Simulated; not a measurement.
# Molecular dynamics, with input and output: CH9NSi2

- system: CH9NSi2
- method: RKS revPBE-d3bjatm/6-31G*

The geometry comes from this level: PBE0-D4/def2-TZVP. Figures and captions count atoms from 1; the log counts them from 0 in places.

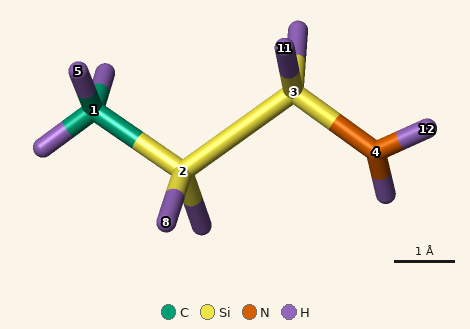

The starting structure (stick view, seen at a tilt; atoms are numbered from 1 in the order of the input). Bond lengths as drawn: C–H 1.09 Å, C–Si 1.88 Å, H–N 1.01 Å, H–Si 1.49 to 1.50 Å, N–Si 1.73 Å and Si–Si 2.34 Å.

## The input
```yaml
crystal:
  periodic: [false, false, false]
  atoms:
    - {symbol: C, position_ang: [-0.391769, 2.187092, -0.616079]}
    - {symbol: Si, position_ang: [-0.878561, 0.528310, 0.118077]}
    - {symbol: Si, position_ang: [0.943301, -0.941346, 0.195978]}
    - {symbol: N, position_ang: [0.386464, -2.506208, 0.663256]}
    - {symbol: H, position_ang: [0.376239, 2.669192, -0.006978]}
    - {symbol: H, position_ang: [-1.252681, 2.856969, -0.669636]}
    - {symbol: H, position_ang: [0.006395, 2.061493, -1.625365]}
    - {symbol: H, position_ang: [-1.439674, 0.714679, 1.486482]}
    - {symbol: H, position_ang: [-1.953079, -0.095626, -0.711799]}
    - {symbol: H, position_ang: [1.648144, -0.879534, -1.126947]}
    - {symbol: H, position_ang: [1.945693, -0.503066, 1.208072]}
    - {symbol: H, position_ang: [1.051679, -3.227858, 0.891724]}
    - {symbol: H, position_ang: [-0.421850, -2.898695, 0.208014]}
basis:
  gaussian: {orbitals: "6-31G*"}
hamiltonian: {xc: {name: revPBE}, dispersion: d3bjatm}
md: {timestep: 0.5 fs, n_steps: 20, ensemble: nve, temperature: 500, initial_velocities: maxwell_boltzmann, seed: 556}
```

Machine: 4 threads of Arm Neoverse V2, 23 GiB of memory available, shared host.

Command:
```bash
dft run in.yaml --threads 4 --pin off --events-out ev --progress --plain --max-ram 10444MiB
```

## Log
```
Functional definition: revPBE
  name "revPBE"
  cite "Zhang & Yang, Phys. Rev. Lett. 80, 890 (1998) doi:10.1103/PhysRevLett.80.890"
  cite "Perdew, Burke & Ernzerhof, Phys. Rev. Lett. 77, 3865 (1996) doi:10.1103/PhysRevLett.77.3865"
  parameter kappa = 1.245
  parameter beta = 0.06672455060314922
  exchange = pbe_x(kappa = kappa, mu = beta*pi^2/3)
  correlation = pbe_c(beta = beta)
1163 factors; their error is unknown
mean field evaluation 1: about -18412.8971 eV, gradient 7.3e1 eV
mean field evaluation 2: about -18384.2432 eV, gradient 1.2e2 eV
mean field evaluation 4: about -18424.1636 eV, gradient 1.1e1 eV
mean field evaluation 8: about -18424.3435 eV, gradient 2.0e-1 eV
mean field evaluation 16: about -18424.3436 eV, gradient 3.5e-5 eV
mean field -18424.34363132 eV, -677.0821399824 hartree, gradient 3.5e-5 eV, S^2 0.000000; 0 other end points of the search recorded, 0 dependent functions left out
the calculation of the forces begins
reference -18424.34367847 eV, -677.0821417150 hartree; 25, 25 occupied and 61, 61 virtual orbitals, 1163 factors
md step     0: t =     0.00 fs  T =   500.0 K  F+E_penalty+E_count = -18425.00635969 eV  E_kin = 0.710930 eV  conserved = -18424.29542969 eV  (26 SCF iters)
these checks for a lower state are left out or cut short: starts, cluster_reference, orbital_swaps, neighbouring_geometries, increment
1163 factors; their error is unknown
mean field -18424.31520032 eV, -677.0810951624 hartree, gradient 6.6e-6 eV, S^2 0.000000; 0 other end points of the search recorded, 0 dependent functions left out
[... from here on the field's lines of each further geometry are left out, up to the last ...]
md step     1: t =     0.50 fs  T =   480.2 K  F+E_penalty+E_count = -18424.97788982 eV  E_kin = 0.682766 eV  conserved = -18424.29512410 eV  (30 SCF iters)
md step     2: t =     1.00 fs  T =   438.0 K  F+E_penalty+E_count = -18424.91672545 eV  E_kin = 0.622764 eV  conserved = -18424.29396126 eV  (29 SCF iters)
md step     3: t =     1.50 fs  T =   386.5 K  F+E_penalty+E_count = -18424.84185806 eV  E_kin = 0.549517 eV  conserved = -18424.29234064 eV  (29 SCF iters)
md step     4: t =     2.00 fs  T =   342.7 K  F+E_penalty+E_count = -18424.77845555 eV  E_kin = 0.487302 eV  conserved = -18424.29115395 eV  (30 SCF iters)
md step     5: t =     2.50 fs  T =   318.9 K  F+E_penalty+E_count = -18424.74462472 eV  E_kin = 0.453493 eV  conserved = -18424.29113148 eV  (29 SCF iters)
md step     6: t =     3.00 fs  T =   315.6 K  F+E_penalty+E_count = -18424.74089999 eV  E_kin = 0.448758 eV  conserved = -18424.29214189 eV  (30 SCF iters)
md step     7: t =     3.50 fs  T =   322.6 K  F+E_penalty+E_count = -18424.75204221 eV  E_kin = 0.458694 eV  conserved = -18424.29334796 eV  (30 SCF iters)
md step     8: t =     4.00 fs  T =   327.1 K  F+E_penalty+E_count = -18424.75904697 eV  E_kin = 0.465035 eV  conserved = -18424.29401174 eV  (30 SCF iters)
md step     9: t =     4.50 fs  T =   320.9 K  F+E_penalty+E_count = -18424.75028873 eV  E_kin = 0.456326 eV  conserved = -18424.29396250 eV  (30 SCF iters)
md step    10: t =     5.00 fs  T =   303.3 K  F+E_penalty+E_count = -18424.72476100 eV  E_kin = 0.431311 eV  conserved = -18424.29344953 eV  (30 SCF iters)
md step    11: t =     5.50 fs  T =   278.6 K  F+E_penalty+E_count = -18424.68889981 eV  E_kin = 0.396090 eV  conserved = -18424.29280966 eV  (30 SCF iters)
md step    12: t =     6.00 fs  T =   252.8 K  F+E_penalty+E_count = -18424.65167468 eV  E_kin = 0.359403 eV  conserved = -18424.29227160 eV  (30 SCF iters)
md step    13: t =     6.50 fs  T =   231.4 K  F+E_penalty+E_count = -18424.62100059 eV  E_kin = 0.329075 eV  conserved = -18424.29192587 eV  (30 SCF iters)
md step    14: t =     7.00 fs  T =   218.3 K  F+E_penalty+E_count = -18424.60215319 eV  E_kin = 0.310386 eV  conserved = -18424.29176716 eV  (30 SCF iters)
md step    15: t =     7.50 fs  T =   215.2 K  F+E_penalty+E_count = -18424.59766587 eV  E_kin = 0.305918 eV  conserved = -18424.29174759 eV  (31 SCF iters)
md step    16: t =     8.00 fs  T =   222.3 K  F+E_penalty+E_count = -18424.60793921 eV  E_kin = 0.316119 eV  conserved = -18424.29182010 eV  (30 SCF iters)
md step    17: t =     8.50 fs  T =   239.1 K  F+E_penalty+E_count = -18424.63190877 eV  E_kin = 0.339945 eV  conserved = -18424.29196351 eV  (26 SCF iters)
md step    18: t =     9.00 fs  T =   263.8 K  F+E_penalty+E_count = -18424.66734208 eV  E_kin = 0.375145 eV  conserved = -18424.29219714 eV  (30 SCF iters)
md step    19: t =     9.50 fs  T =   294.0 K  F+E_penalty+E_count = -18424.71058156 eV  E_kin = 0.418014 eV  conserved = -18424.29256769 eV  (30 SCF iters)
the calculation of the forces begins
reference -18424.09650317 eV, -677.0730581905 hartree; 25, 25 occupied and 61, 61 virtual orbitals, 1163 factors
1163 factors; their error is unknown
mean field evaluation 192: about -18424.0965 eV, gradient 5.0e-5 eV
mean field -18424.09645701 eV, -677.0730564938 hartree, gradient 1.4e-5 eV, S^2 0.000000; 1 other end points of the search recorded, 0 dependent functions left out
the calculation of the forces begins
reference -18424.09650317 eV, -677.0730581905 hartree; 25, 25 occupied and 61, 61 virtual orbitals, 1163 factors
md step    20: t =    10.00 fs  T =   325.5 K  F+E_penalty+E_count = -18424.75592160 eV  E_kin = 0.462809 eV  conserved = -18424.29311241 eV  (27 SCF iters)
```

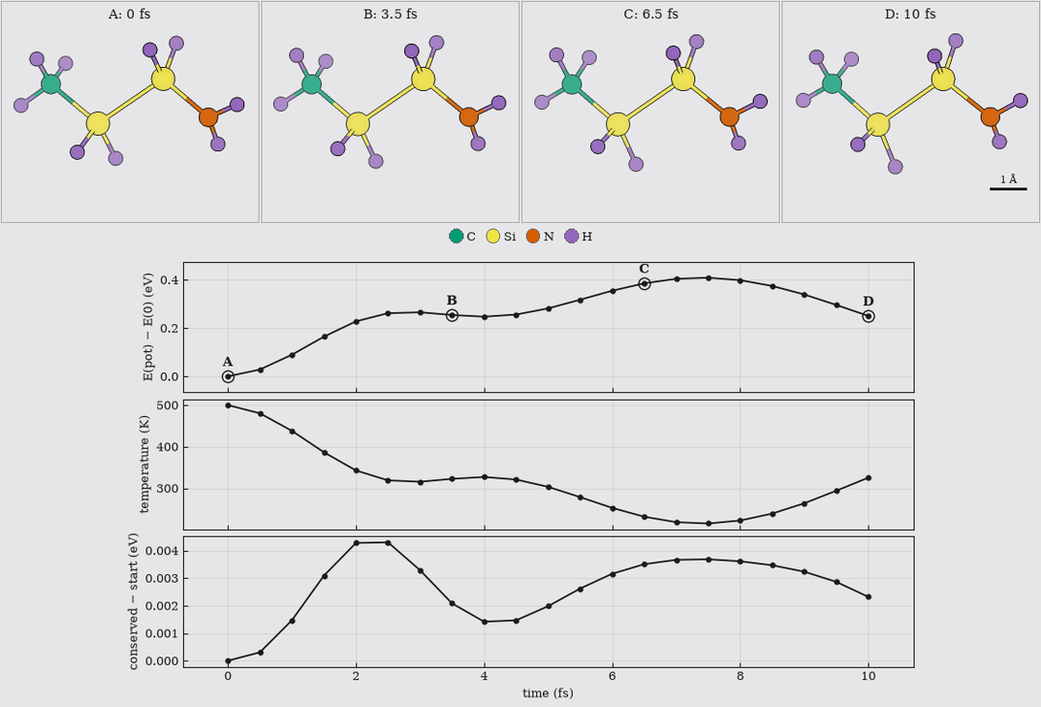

Frames of the molecular dynamics (ball-and-stick, seen at a tilt) above the curves, on which the letters mark them. The trajectory kept here has 21 frames over 10 fs. The temperature starts at 500 K, ranges from 215 to 500 K and averages 259 K over the second half. The potential energy ends 0.250 eV above its first value. The conserved quantity stays within 0.0043 eV. After an unweighted best fit of the last frame on the first, the root-mean-square displacement is 0.17 Å, and H9 has moved furthest (0.29 Å).

```
Total energy: -18424.75596777 eV, -677.0972930673 hartree
Atom 0 at    -0.373990     2.176608    -0.631389 Å, force     1.074946    -0.484627    -2.623732 eV/Å
Atom 1 at    -0.908192     0.536604     0.123940 Å, force     0.041357    -0.316727     1.153958 eV/Å
Atom 2 at     0.938929    -0.923905     0.209451 Å, force     0.020896    -0.268382    -0.494573 eV/Å
Atom 3 at     0.406288    -2.535974     0.648026 Å, force    -0.483686     0.246639     0.047801 eV/Å
Atom 4 at     0.394789     2.726241    -0.099946 Å, force     0.274918     0.113361     0.811314 eV/Å
Atom 5 at    -1.160507     2.877083    -0.896358 Å, force    -0.574813     0.266601     0.052848 eV/Å
Atom 6 at     0.172726     1.953758    -1.644347 Å, force    -0.910393     0.157478     1.276310 eV/Å
Atom 7 at    -1.188006     0.754451     1.616656 Å, force    -0.217176    -0.034488    -0.455968 eV/Å
Atom 8 at    -2.124119    -0.156948    -0.497112 Å, force     0.350649     0.359177     0.029323 eV/Å
Atom 9 at     1.724754    -0.824574    -1.103970 Å, force    -0.038400     0.092787     0.226175 eV/Å
Atom 10 at     1.845844    -0.674286     1.346985 Å, force     0.468449     0.578040     0.180156 eV/Å
Atom 11 at     1.124972    -3.244335     0.678018 Å, force     0.454648    -0.404405     0.109126 eV/Å
Atom 12 at    -0.369517    -2.892319     0.108966 Å, force    -0.461395    -0.305455    -0.312737 eV/Å
Dipole moment:    -0.003539    -0.023014    -0.293877 e Å
```

## Trajectory as extended XYZ (Å, eV, eV/Å), 8 of the 21 frames kept, from step=0 to step=20
```
13
Properties=species:S:1:pos:R:3:forces:R:3 step=0 time_fs=0.0 energy=-18425.00636 temperature=500.0
C    -0.3918    2.1871   -0.6161    0.0115   0.0820  -0.0345
Si   -0.8786    0.5283    0.1181    0.0888  -0.3076   0.0999
Si    0.9433   -0.9413    0.1960    0.0414   0.4470  -0.2020
N     0.3865   -2.5062    0.6633   -0.2325  -0.0906   0.4435
H     0.3762    2.6692   -0.0070    0.2611   0.1726   0.1959
H    -1.2527    2.8570   -0.6696   -0.2850   0.2445  -0.0241
H     0.0064    2.0615   -1.6254    0.1403  -0.0335  -0.3379
H    -1.4397    0.7147    1.4865   -0.1131   0.0321   0.2346
H    -1.9531   -0.0956   -0.7118   -0.1973  -0.1069  -0.1311
H     1.6481   -0.8795   -1.1269    0.1617   0.0842  -0.2589
H     1.9457   -0.5031    1.2081    0.1759   0.0903   0.1754
H     1.0517   -3.2279    0.8917    0.3786  -0.4046   0.1084
H    -0.4219   -2.8987    0.2080   -0.4313  -0.2096  -0.2692
13
Properties=species:S:1:pos:R:3:forces:R:3 step=3 time_fs=1.5 energy=-18424.84186 temperature=386.5
C    -0.3905    2.1789   -0.6194   -0.9072   1.1903   2.3195
Si   -0.8837    0.5304    0.1176    0.3476  -0.2856   0.2922
Si    0.9406   -0.9399    0.1970    0.6133   0.6204   0.3307
N     0.3915   -2.5079    0.6603   -0.3479  -0.0250   0.4018
H     0.4111    2.6928   -0.0555   -0.2577  -0.0803   0.3768
H    -1.2519    2.8739   -0.7112    0.1753  -0.1350   0.0938
H     0.0302    2.0711   -1.5462    1.0569  -0.5393  -3.1222
H    -1.3893    0.7193    1.4997   -0.2001   0.0488   0.3293
H    -1.9709   -0.1067   -0.6698   -0.2912  -0.1184  -0.2307
H     1.6541   -0.8785   -1.1263    0.1713   0.1056  -0.1678
H     1.9606   -0.5310    1.2769   -0.3191  -0.0276  -0.4542
H     1.0640   -3.2292    0.8594    0.4294  -0.4719   0.1182
H    -0.4147   -2.8897    0.1941   -0.4707  -0.2819  -0.2874
13
Properties=species:S:1:pos:R:3:forces:R:3 step=6 time_fs=3.0 energy=-18424.74090 temperature=315.6
C    -0.3908    2.1728   -0.6190   -0.6412   1.8093   1.9370
Si   -0.8885    0.5322    0.1173    0.4175  -0.3245   0.5201
Si    0.9384   -0.9380    0.1982    1.0207   0.6706   0.6109
N     0.3960   -2.5098    0.6579   -0.4726  -0.5682   0.2411
H     0.4406    2.7147   -0.0960   -0.6970  -0.3100   0.5257
H    -1.2476    2.8882   -0.7508    0.4698  -0.4055   0.1728
H     0.0748    2.0698   -1.5293    0.8790  -0.6736  -3.0777
H    -1.3431    0.7250    1.5197   -0.2274   0.0414   0.2662
H    -1.9949   -0.1202   -0.6326   -0.2621  -0.0598  -0.2335
H     1.6636   -0.8751   -1.1291    0.1331   0.1203  -0.0180
H     1.9690   -0.5593    1.3362   -0.6162  -0.0508  -0.8895
H     1.0848   -3.2399    0.8295    0.0500  -0.0954   0.0004
H    -0.4168   -2.8864    0.1745   -0.0537  -0.1538  -0.0555
13
Properties=species:S:1:pos:R:3:forces:R:3 step=9 time_fs=4.5 energy=-18424.75029 temperature=320.9
C    -0.3920    2.1698   -0.6154    0.8774   1.7209  -0.7432
Si   -0.8930    0.5338    0.1174    0.3297  -0.4182   0.7586
Si    0.9369   -0.9356    0.1999    1.2251   0.6078   0.6636
N     0.3998   -2.5125    0.6559   -0.5569  -1.1397   0.0302
H     0.4555    2.7301   -0.1252   -0.8687  -0.4276   0.6346
H    -1.2338    2.8941   -0.7867    0.4430  -0.4323   0.1856
H     0.1363    2.0545   -1.5745   -0.4909  -0.4473  -0.5936
H    -1.3017    0.7315    1.5452   -0.2172   0.0160   0.0726
H    -2.0243   -0.1350   -0.6003   -0.1185   0.0611  -0.1600
H     1.6760   -0.8692   -1.1324    0.0680   0.1282   0.1407
H     1.9644   -0.5887    1.3768   -0.7092   0.0034  -1.0936
H     1.1066   -3.2525    0.7996   -0.3780   0.3318  -0.0967
H    -0.4201   -2.8863    0.1537    0.3962  -0.0041   0.2011
13
Properties=species:S:1:pos:R:3:forces:R:3 step=11 time_fs=5.5 energy=-18424.68890 temperature=278.6
C    -0.3921    2.1696   -0.6135    1.6725   1.3997  -2.1069
Si   -0.8959    0.5347    0.1178    0.2328  -0.4784   0.8986
Si    0.9365   -0.9337    0.2013    1.2439   0.5128   0.6071
N     0.4019   -2.5153    0.6546   -0.5786  -1.2760  -0.0785
H     0.4553    2.7354   -0.1372   -0.8013  -0.4202   0.6927
H    -1.2192    2.8929   -0.8085    0.2574  -0.3148   0.1516
H     0.1734    2.0386   -1.6154   -1.1997  -0.2706   0.7247
H    -1.2768    0.7361    1.5634   -0.2043  -0.0028  -0.0881
H    -2.0455   -0.1442   -0.5808    0.0107   0.1563  -0.0936
H     1.6851   -0.8637   -1.1331    0.0224   0.1290   0.2282
H     1.9530   -0.6083    1.3910   -0.6714   0.0708  -1.1061
H     1.1172   -3.2576    0.7786   -0.5069   0.4614  -0.1067
H    -0.4182   -2.8866    0.1419    0.5226   0.0329   0.2770
13
Properties=species:S:1:pos:R:3:forces:R:3 step=14 time_fs=7.0 energy=-18424.60215 temperature=218.3
C    -0.3897    2.1712   -0.6138    2.1397   0.6460  -3.1031
Si   -0.9001    0.5357    0.1190    0.0996  -0.5142   1.0577
Si    0.9366   -0.9306    0.2038    1.0787   0.3034   0.4041
N     0.4042   -2.5210    0.6526   -0.5649  -1.0022  -0.1312
H     0.4414    2.7362   -0.1425   -0.4481  -0.2640   0.7971
H    -1.1936    2.8861   -0.8387   -0.1696  -0.0092   0.0582
H     0.2068    2.0104   -1.6619   -1.6357  -0.0517   1.7117
H    -1.2430    0.7428    1.5886   -0.1921  -0.0261  -0.3077
H    -2.0767   -0.1550   -0.5530    0.1976   0.2839  -0.0061
H     1.6991   -0.8532   -1.1298   -0.0320   0.1231   0.3069
H     1.9243   -0.6361    1.3928   -0.4675   0.2092  -0.9306
H     1.1243   -3.2573    0.7454   -0.3703   0.3362  -0.0466
H    -0.4063   -2.8865    0.1290    0.3647  -0.0344   0.1895
13
Properties=species:S:1:pos:R:3:forces:R:3 step=17 time_fs=8.5 energy=-18424.63191 temperature=239.1
C    -0.3835    2.1740   -0.6197    1.8931  -0.1562  -3.2836
Si   -0.9041    0.5363    0.1211    0.0292  -0.4576   1.1451
Si    0.9375   -0.9273    0.2066    0.6583   0.0316   0.0346
N     0.4056   -2.5282    0.6503   -0.5257  -0.3246  -0.0455
H     0.4179    2.7315   -0.1308    0.0293  -0.0116   0.8961
H    -1.1716    2.8790   -0.8675   -0.5359   0.2581  -0.0084
H     0.2058    1.9810   -1.6728   -1.5252   0.1088   1.8830
H    -1.2134    0.7490    1.6073   -0.1967  -0.0382  -0.4418
H    -2.1038   -0.1598   -0.5254    0.3225   0.3586   0.0384
H     1.7125   -0.8401   -1.1201   -0.0546   0.1100   0.3064
H     1.8857   -0.6594    1.3750   -0.0750   0.3856  -0.4923
H     1.1239   -3.2501    0.7112    0.0679  -0.0680   0.0484
H    -0.3870   -2.8873    0.1198   -0.0873  -0.1965  -0.0806
13
Properties=species:S:1:pos:R:3:forces:R:3 step=20 time_fs=10.0 energy=-18424.75592 temperature=325.5
C    -0.3740    2.1766   -0.6314    1.0749  -0.4846  -2.6237
Si   -0.9082    0.5366    0.1239    0.0414  -0.3167   1.1540
Si    0.9389   -0.9239    0.2095    0.0209  -0.2684  -0.4946
N     0.4063   -2.5360    0.6480   -0.4837   0.2466   0.0478
H     0.3948    2.7262   -0.0999    0.2749   0.1134   0.8113
H    -1.1605    2.8771   -0.8964   -0.5748   0.2666   0.0528
H     0.1727    1.9538   -1.6443   -0.9104   0.1575   1.2763
H    -1.1880    0.7545    1.6167   -0.2172  -0.0345  -0.4560
H    -2.1241   -0.1569   -0.4971    0.3506   0.3592   0.0293
H     1.7248   -0.8246   -1.1040   -0.0384   0.0928   0.2262
H     1.8458   -0.6743    1.3470    0.4684   0.5780   0.1802
H     1.1250   -3.2443    0.6780    0.4546  -0.4044   0.1091
H    -0.3695   -2.8923    0.1090   -0.4614  -0.3055  -0.3127
```

## Key numbers

| quantity | value |
| --- | --- |
| outcome | finished |
| mean temperature over the second half | 259 K |
| trajectory | 20 steps, 10 fs |
| ensemble | nve |
| temperature in the input | 500 K |
| time step | 0.5 fs |
| potential energy (last step) | −18424.7560 eV |
| mean-field energy (last step) | −18424.0965 eV |
| dispersion energy (last step) | −0.6595 eV |
| SCF solution under orbital rotations (last step) | stable |
| largest force (length of the vector) (last step) | 2.877 eV/Å |
| dipole moment (last step) | 1.42 D |
| wall time | 19 s (CPU time 68 s) |
| peak memory | 0.55 GiB |

## Remarks

So short a trajectory is not equilibrated.
